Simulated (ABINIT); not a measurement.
**Li2HN (R3m): G0W0 in ABINIT against the screening cutoff in the self-energy**

Wanted: the cheapest screening cutoff in the self-energy that holds the gap of Li2HN (R3m).

Calculated with ABINIT 10.8.3; PBEsol and many-body steps on it, plane waves.

## (1) Starting point

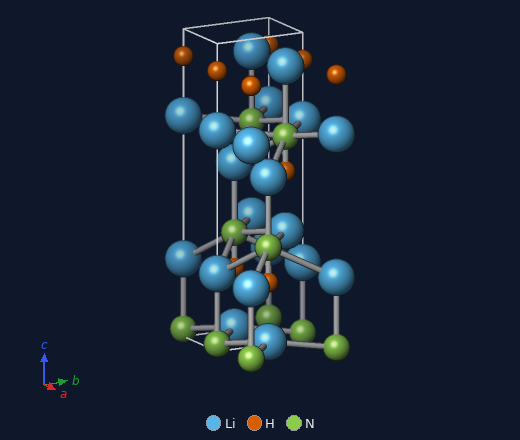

Start, viewed slightly off an axis; lithium blue, hydrogen orange, nitrogen green. 2×1×1 cells are drawn. This picture shows the conventional cell, with its axes. Bonds to atoms that aren't drawn are left out. Some periodic images of atoms are drawn too.

Coordinates:

```cif
data_structure
_symmetry_space_group_name_H-M 'P 1'
_symmetry_Int_Tables_number 1
_cell_length_a 3.6773
_cell_length_b 3.6773
_cell_length_c 3.6773
_cell_angle_alpha 58.669
_cell_angle_beta 58.669
_cell_angle_gamma 58.669
_cell_volume 34.09
loop_
_atom_site_label
_atom_site_type_symbol
_atom_site_fract_x
_atom_site_fract_y
_atom_site_fract_z
_atom_site_occupancy
Li1 Li 0.28221 0.28221 0.28221 1
Li2 Li 0.74725 0.74725 0.74725 1
H3 H 0.08852 0.08852 0.08852 1
N4 N 0.97503 0.97503 0.97503 1
```

The cell and positions are those that the Materials Project relaxed with its own functionals (PBE, PBE+U or r2SCAN), kept fixed.

## (2) Screening, 4×4×4 mesh, 83 bands, screening to 176.9 eV

This step: ABINIT 10.8.3; RPA screening on PBEsol, plane waves, norm-conserving pseudopotentials.

The RPA dielectric matrix is built and inverted for each q.

The input, run.abi:

```
acell 3*1.0 Angstrom
rprim 
  1.801550854310 1.040125870694 3.032341226900
  -1.801550854310 1.040125870694 3.032341226900
  0.000000000000 -2.080251741389 3.032341226900
ntypat 3
znucl 3 1 7
natom 4
typat 1 1 2 3
xred 
  0.282210000000 0.282210000000 0.282210000000
  0.747246000000 0.747246000000 0.747246000000
  0.088517000000 0.088517000000 0.088517000000
  0.975026000000 0.975026000000 0.975026000000
pp_dirpath "pseudos"
pseudos "Li.upf, H.upf, N.upf"
ecut 36
ngkpt 4 4 4
nshiftk 1
shiftk 0 0 0
kptopt 1
chksymbreak 0
istwfk *1
occopt 1
irdwfk 1
optdriver 3
nband 83
ecuteps 6.5
inclvkb 2
awtr 1
symchi 1
indata_prefix "in"
outdata_prefix "out"
tmpdata_prefix "tmp"
```

Launch:

```bash
$ OMP_NUM_THREADS=1 mpirun -n 4 abinit run.abi > log
```

The log of the run:

```text
.Version 10.8.3 of ABINIT. v10.8.2 released Aug 2026.

 Symmetries : space group R3 m (#160); Bravais hR (rhombohedral)
[... echo of the input left out ...]
== DATASET  1 ==================================================================
-   mpi_nproc: 4, omp_nthreads: 1 (-1 if OMP is not activated)

--- !DatasetInfo
iteration_state: {dtset: 1, }
dimensions: {natom: 4, nkpt: 13, mband: 83, nsppol: 1, nspinor: 1, nspden: 1, mpw: 2393, }
cutoff_energies: {ecut:  36.0, pawecutdg:  -1.0, }
electrons: {nelect:   1.20000000E+01, charge:   0.00000000E+00, occopt:   1.00000000E+00, tsmear:   1.00000000E-02, }

 SCREENING: Calculation of the susceptibility and dielectric matrices

 Based on a program developped by R.W. Godby, V. Olevano, G. Onida, and L. Reining.
 Incorporated in ABINIT by V. Olevano, G.-M. Rignanese, and M. Torrent.
.Using double precision arithmetic ; gwpc =  8

[... cell and pseudopotentials left out ...]
--------------------------------------------------------------------------------

 ==== K-mesh for the wavefunctions ====
 Number of points in the irreducible wedge :    13
[... list of points left out ...]
 Together with  6 symmetry operations and time-reversal symmetry
 yields    64 points in the full Brillouin Zone.

 ==== Q-mesh for the screening function ====
 Number of points in the irreducible wedge :    13
[... list of points left out ...]
 Together with  6 symmetry operations and time-reversal symmetry
 yields    64 points in the full Brillouin Zone.

 setmesh: FFT mesh size selected  =    27x   27x   27
          total number of points  =        19683

 vcoul_init : cutoff-mode = AUXILIARY_FUNCTION
 q-points for optical limit:   1
     1)      0.000010    0.000020    0.000030

- screening: taking advantage of time-reversal symmetry
- Maximum band index for partially occupied states nbvw = 6
- Remaining bands to be divided among processors   nbcw = 77
- Number of bands treated by each node ~19

 Number of electrons calculated from density =   12.0000; Expected =   12.0000
 average of density, n =  0.052158
 r_s =    1.6603
 omega_plasma =   22.0301 [eV]

 calculating chi0 at frequencies [eV] :
  1    0.000000E+00    0.000000E+00
  2    0.000000E+00    2.203013E+01

--------------------------------------------------------------------------------
  q-point number  1        q = ( 0.000000, 0.000000, 0.000000) [r.l.u.]
--------------------------------------------------------------------------------
[... chi0 elements left out ...]
 For q-point:  0.000010 0.000020 0.000030
  dielectric constant =   3.6154
  dielectric constant without local fields =   4.1450

  Average fulfillment of the sum rule on Im[epsilon] for q-point    1 :     75.20  [%]
[... wings left out ...]
  q-point number  2        q = ( 0.250000, 0.000000, 0.000000) [r.l.u.]
--------------------------------------------------------------------------------
[... chi0 elements left out ...]
  Average fulfillment of the sum rule on Im[epsilon] for q-point    2 :     85.50  [%]

 [... 11 further q-points ...]
```

Elapsed: 22 s, on 4 MPI ranks of Arm Neoverse V1, shared host; peak memory 0.72 GiB; 87 s of CPU time.

This step gave:

```yaml
eps_infinity_with_local_fields_on_this_mesh_along_the_program_s_q_direction: 3.615
the_same_without_local_fields: 4.145
plasma_frequency: 22.03 eV
plane_waves_in_the_screening_matrix: 169
```

Local fields lower ε∞ by 13 %. On a Γ-centred mesh this coarse the value itself is usually too large, while a short band sum pulls it down.

## (3) 0.7 Ha

This step: G0W0 on PBEsol, plane waves, norm-conserving pseudopotentials.

run.abi: that of step 2 with these lines changed.

```diff
@@ -25,8 +25,15 @@
 irdwfk 1
-optdriver 3
+optdriver 4
 nband 83
-ecuteps 6.5
-inclvkb 2
-awtr 1
-symchi 1
+gwcalctyp 0
+ecutsigx 36
+symsigma 1
+nkptgw 1
+kptgw 
+  0.0000000000 0.0000000000 0.0000000000
+bdgw 
+  5 8
+ecuteps 0.7
+irdscr 1
+ppmodel 1
 indata_prefix "in"
```

The log of the run:

```text
.Version 10.8.3 of ABINIT. v10.8.2 released Aug 2026.

 Symmetries : space group R3 m (#160); Bravais hR (rhombohedral)
[... echo of the input left out ...]
== DATASET  1 ==================================================================
-   mpi_nproc: 4, omp_nthreads: 1 (-1 if OMP is not activated)

--- !DatasetInfo
iteration_state: {dtset: 1, }
dimensions: {natom: 4, nkpt: 13, mband: 83, nsppol: 1, nspinor: 1, nspden: 1, mpw: 2393, }
cutoff_energies: {ecut:  36.0, pawecutdg:  -1.0, }
electrons: {nelect:   1.20000000E+01, charge:   0.00000000E+00, occopt:   1.00000000E+00, tsmear:   1.00000000E-02, }

 SIGMA: Calculation of the GW corrections

 Based on a program developped by R.W. Godby, V. Olevano, G. Onida, and L. Reining.
 Incorporated in ABINIT by V. Olevano, G.-M. Rignanese, and M. Torrent.
.Using double precision arithmetic ; gwpc =  8

[... cell and pseudopotentials left out ...]
--------------------------------------------------------------------------------

 ==== K-mesh for the wavefunctions ====
 Number of points in the irreducible wedge :    13
[... list of points left out ...]
 Together with  6 symmetry operations and time-reversal symmetry
 yields    64 points in the full Brillouin Zone.

 ==== Q-mesh for screening function ====
 Number of points in the irreducible wedge :    13
[... list of points left out ...]
 Together with  6 symmetry operations and time-reversal symmetry
 yields    64 points in the full Brillouin Zone.

 vcoul_init : cutoff-mode = AUXILIARY_FUNCTION
 q-points for optical limit:   1
     1)      0.000010    0.000020    0.000030
 setmesh: FFT mesh size selected  =    40x   40x   40
          total number of points  =        64000

 Number of electrons calculated from density =   12.0000; Expected =   12.0000
 average of density, n =  0.052158
 r_s =    1.6603
 omega_plasma =   22.0301 [eV]

 === KS Band Gaps ===
  >>>> For spin  1
   Minimum direct gap =   2.4084 [eV], located at k-point      :   0.0000  0.0000  0.0000
   Fundamental gap    =   2.4084 [eV], Top of valence bands at :   0.0000  0.0000  0.0000
                                       Bottom of conduction at :   0.0000  0.0000  0.0000
 SIGMA fundamental parameters:
 PLASMON POLE MODEL  1
 number of plane-waves for SigmaX                 2373
 number of plane-waves for SigmaC and W              9
 number of plane-waves for wavefunctions          2373
 number of bands                                    83
 number of independent spin polarizations            1
 number of spinorial components                      1
 number of k-points in IBZ                          13
 number of q-points in IBZ                          13
 number of symmetry operations                       6
 number of k-points in BZ                           64
 number of q-points in BZ                           64
 number of frequencies for dSigma/dE                 9
 frequency step for dSigma/dE [eV]                0.25
 number of omega for Sigma on real axis              0
 max omega for Sigma on real axis  [eV]           0.00
 zcut for avoiding poles [eV]                     0.10

 EPSILON^-1 parameters (SCR file):
 dimension of the eps^-1 matrix on file            169
 dimension of the eps^-1 matrix used                 9
 number of plane-waves for wavefunctions          2373
 number of bands                                    83
 number of q-points in IBZ                          13
 number of frequencies                               2
 number of real frequencies                          1
 number of imag frequencies                          1

 matrix elements of self-energy operator (all in [eV])

 Perturbative Calculation

--- !SelfEnergy_ee
iteration_state: {dtset: 1, }
kpoint     : [   0.000,    0.000,    0.000, ]
spin       : 1
KS_gap     :    2.408
QP_gap     :    4.392
Delta_QP_KS:    1.983
data: !SigmaeeData |
     Band     E0 <VxcDFT>   SigX SigC(E0)      Z dSigC/dE  Sig(E)    E-E0       E
        5   1.344 -15.942 -19.982   2.827   0.827  -0.210 -16.944  -1.003   0.342
        6   1.344 -15.942 -19.982   2.827   0.827  -0.210 -16.944  -1.003   0.342
        7   3.753 -10.253  -5.816  -3.270   0.840  -0.190  -9.272   0.981   4.733
        8   8.129  -9.332  -4.079  -3.509   0.838  -0.193  -7.870   1.462   9.590

== END DATASET(S) ==============================================================
================================================================================

 -outvars: echo values of variables after computation  --------
           etotal      0.0000000000E+00
            nband          83
             nkpt          13
          spgroup         160
 [... the other variables as echoed above ...]

 Calculation completed.
```

Wall time 2.5 s (4 MPI ranks); peak memory 0.14 GiB; 9.7 s of CPU time.

Numbers from this step:

| Property | Result |
| --- | --- |
| G0W0 gap on the points computed | 4.391 eV |
| starting gap on the mesh | 2.408 eV |
| k of the valence top | 0, 0, 0 |
| k of the conduction bottom | 0, 0, 0 |
| Z at the valence top | 0.827 |
| Z at the conduction bottom | 0.84 |
| least direct G0W0 gap on the computed points | 4.391 eV |

## (4) 1.3 Ha

run.abi: that of step 3 with these lines changed.

```diff
@@ -35,3 +35,3 @@
   5 8
-ecuteps 0.7
+ecuteps 1.3
 irdscr 1
```

The log of the run:

```text
.Version 10.8.3 of ABINIT. v10.8.2 released Aug 2026.

 Symmetries : space group R3 m (#160); Bravais hR (rhombohedral)
[... echo of the input left out ...]
== DATASET  1 ==================================================================
-   mpi_nproc: 4, omp_nthreads: 1 (-1 if OMP is not activated)

--- !DatasetInfo
iteration_state: {dtset: 1, }
dimensions: {natom: 4, nkpt: 13, mband: 83, nsppol: 1, nspinor: 1, nspden: 1, mpw: 2393, }
cutoff_energies: {ecut:  36.0, pawecutdg:  -1.0, }
electrons: {nelect:   1.20000000E+01, charge:   0.00000000E+00, occopt:   1.00000000E+00, tsmear:   1.00000000E-02, }

 SIGMA: Calculation of the GW corrections

 Based on a program developped by R.W. Godby, V. Olevano, G. Onida, and L. Reining.
 Incorporated in ABINIT by V. Olevano, G.-M. Rignanese, and M. Torrent.
.Using double precision arithmetic ; gwpc =  8

[... cell and pseudopotentials left out ...]
--------------------------------------------------------------------------------

 ==== K-mesh for the wavefunctions ====
 Number of points in the irreducible wedge :    13
[... list of points left out ...]
 Together with  6 symmetry operations and time-reversal symmetry
 yields    64 points in the full Brillouin Zone.

 ==== Q-mesh for screening function ====
 Number of points in the irreducible wedge :    13
[... list of points left out ...]
 Together with  6 symmetry operations and time-reversal symmetry
 yields    64 points in the full Brillouin Zone.

 vcoul_init : cutoff-mode = AUXILIARY_FUNCTION
 q-points for optical limit:   1
     1)      0.000010    0.000020    0.000030
 setmesh: FFT mesh size selected  =    40x   40x   40
          total number of points  =        64000

 Number of electrons calculated from density =   12.0000; Expected =   12.0000
[...]
number of k-points in IBZ                          13
 number of q-points in IBZ                          13
 number of symmetry operations                       6
 number of k-points in BZ                           64
 number of q-points in BZ                           64
 number of frequencies for dSigma/dE                 9
 frequency step for dSigma/dE [eV]                0.25
 number of omega for Sigma on real axis              0
 max omega for Sigma on real axis  [eV]           0.00
 zcut for avoiding poles [eV]                     0.10

 EPSILON^-1 parameters (SCR file):
 dimension of the eps^-1 matrix on file            169
 dimension of the eps^-1 matrix used                15
 number of plane-waves for wavefunctions          2373
 number of bands                                    83
 number of q-points in IBZ                          13
 number of frequencies                               2
 number of real frequencies                          1
 number of imag frequencies                          1

 matrix elements of self-energy operator (all in [eV])

 Perturbative Calculation

--- !SelfEnergy_ee
iteration_state: {dtset: 1, }
kpoint     : [   0.000,    0.000,    0.000, ]
spin       : 1
KS_gap     :    2.408
QP_gap     :    3.953
Delta_QP_KS:    1.544
data: !SigmaeeData |
     Band     E0 <VxcDFT>   SigX SigC(E0)      Z dSigC/dE  Sig(E)    E-E0       E
        5   1.344 -15.942 -19.982   3.068   0.803  -0.245 -16.722  -0.780   0.564
        6   1.344 -15.942 -19.982   3.068   0.803  -0.245 -16.722  -0.780   0.564
        7   3.753 -10.253  -5.816  -3.516   0.830  -0.205  -9.488   0.764   4.517
        8   8.129  -9.332  -4.079  -3.769   0.828  -0.208  -8.104   1.228   9.356

== END DATASET(S) ==============================================================
================================================================================

 -outvars: echo values of variables after computation  --------
           etotal      0.0000000000E+00
            nband          83
             nkpt          13
          spgroup         160
 [... the other variables as echoed above ...]

 Calculation completed.
```

Wall time 2.5 s (4 MPI ranks); peak memory 0.14 GiB; 9.7 s of CPU time.

This step gave:

* G0W0 gap on the points computed: 3.953 eV
* starting gap on the mesh: 2.408 eV
* k of the valence top: 0, 0, 0
* k of the conduction bottom: 0, 0, 0
* Z at the valence top: 0.803
* Z at the conduction bottom: 0.83
* least direct G0W0 gap on the computed points: 3.953 eV

## (5) 2.3 Ha

The self-energy is evaluated for the states that the input lists, and the levels follow from it, in one-shot runs by the linearised quasiparticle equation.

run.abi: that of step 4 with these lines changed.

```diff
@@ -35,3 +35,3 @@
   5 8
-ecuteps 1.3
+ecuteps 2.3
 irdscr 1
```

The log of the run:

```text
.Version 10.8.3 of ABINIT. v10.8.2 released Aug 2026.

 Symmetries : space group R3 m (#160); Bravais hR (rhombohedral)
[... echo of the input left out ...]
== DATASET  1 ==================================================================
-   mpi_nproc: 4, omp_nthreads: 1 (-1 if OMP is not activated)

--- !DatasetInfo
iteration_state: {dtset: 1, }
dimensions: {natom: 4, nkpt: 13, mband: 83, nsppol: 1, nspinor: 1, nspden: 1, mpw: 2393, }
cutoff_energies: {ecut:  36.0, pawecutdg:  -1.0, }
[...]
6   1.344 -15.942 -19.982   3.099   0.786  -0.272 -16.682  -0.740   0.604
        7   3.753 -10.253  -5.816  -3.519   0.825  -0.212  -9.495   0.757   4.510
        8   8.129  -9.332  -4.079  -3.888   0.824  -0.213  -8.207   1.125   9.253

== END DATASET(S) ==============================================================
================================================================================

 -outvars: echo values of variables after computation  --------
           etotal      0.0000000000E+00
            nband          83
             nkpt          13
          spgroup         160
 [... the other variables as echoed above ...]

 Calculation completed.
```

It took 2.6 s on 4 MPI ranks; peak memory 0.14 GiB; 9.9 s of CPU time.

Numbers from this step:

```
G0W0 gap on the points computed              : 3.906 eV
starting gap on the mesh                     : 2.408 eV
k of the valence top                         : 0, 0, 0
k of the conduction bottom                   : 0, 0, 0
least direct G0W0 gap on the computed points : 3.906 eV
```

The gap on the mesh goes from 2.41 eV to 3.91 eV, a correction of +1.50 eV.

## (6) 3.2 Ha

run.abi: that of step 5 with these lines changed.

```diff
@@ -35,3 +35,3 @@
   5 8
-ecuteps 2.3
+ecuteps 3.2
 irdscr 1
```

The log of the run:

```text
.Version 10.8.3 of ABINIT. v10.8.2 released Aug 2026.

 Symmetries : space group R3 m (#160); Bravais hR (rhombohedral)
[... echo of the input left out ...]
== DATASET  1 ==================================================================
-   mpi_nproc: 4, omp_nthreads: 1 (-1 if OMP is not activated)

--- !DatasetInfo
iteration_state: {dtset: 1, }
dimensions: {natom: 4, nkpt: 13, mband: 83, nsppol: 1, nspinor: 1, nspden: 1, mpw: 2393, }
cutoff_energies: {ecut:  36.0, pawecutdg:  -1.0, }
[...]
6   1.344 -15.942 -19.982   3.020   0.775  -0.291 -16.732  -0.791   0.554
        7   3.753 -10.253  -5.816  -3.485   0.821  -0.218  -9.472   0.781   4.534
        8   8.129  -9.332  -4.079  -3.950   0.823  -0.215  -8.260   1.072   9.201

== END DATASET(S) ==============================================================
================================================================================

 -outvars: echo values of variables after computation  --------
           etotal      0.0000000000E+00
            nband          83
             nkpt          13
          spgroup         160
 [... the other variables as echoed above ...]

 Calculation completed.
```

Wall time 2.7 s (4 MPI ranks); peak memory 0.14 GiB.

This step gave:

| Property | Result |
| --- | --- |
| G0W0 gap on the points computed | 3.980 eV |
| starting gap on the mesh | 2.408 eV |
| k of the valence top | 0, 0, 0 |
| k of the conduction bottom | 0, 0, 0 |
| least direct G0W0 gap on the computed points | 3.980 eV |

Against the run before, the gap moves by +0.074 eV.

(Continued in part 2 of 2.)

[Paths, hosts, dates, memory and timing lines, banners, echoed tables and standing remarks are left out of the program output.]

[Logs are printed without paths, hosts, clocks, repeated set-up lines and the standing remarks that a program may print on its own settings, such as how far it seeks lower states.]

[Runs of the session that timed out or met a known fault of the program may be left out.]

[Hosts, paths, dates, database ids (printed as entryN), source tags and the programs' standing remarks are cut or masked in the printed files.]

[G0W0 gaps are taken among the corrected bands and points alone; a level outside them can change the order at an edge.]

[Where the unnamed code stands beside ABINIT at settings called matched, ABINIT's density can come from a denser mesh and the files from another edition; pairs whose starting gaps differed by over 0.03 eV were left out, so agreement reads better than it is.]
